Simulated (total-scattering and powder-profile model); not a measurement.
# Pair distribution function of As₂O₃

Arsenolite (As₂O₃), cubic, space group Fd3̄m (No. 227); a = 11.073 Å. G(r) = 4πr(ρ(r) − ρ₀) was simulated for X-rays from the atoms' positions and thermal motion, cut at Q = 25 Å⁻¹ as a measurement would be.

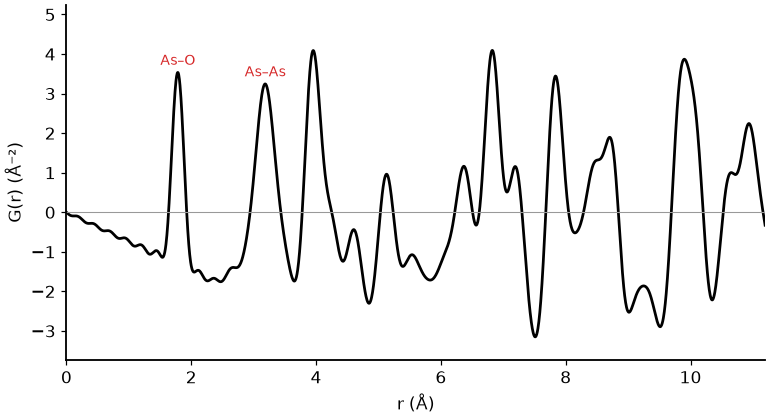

The first peak, at 1.78 Å, comes from As–O pairs: in the structure As has three O neighbours at 1.79 Å. Next come O–O pairs at 2.70 Å. With X-rays a pair counts by the product of its electrons: As–As weighs 17 times as much as O–O. Below the first distance there are no pairs, so G(r) falls along −4πρ₀r, here with ρ₀ = 0.059 atoms/Å³; the ripples on that line and between the peaks come from the cut at Q = 25 Å⁻¹.
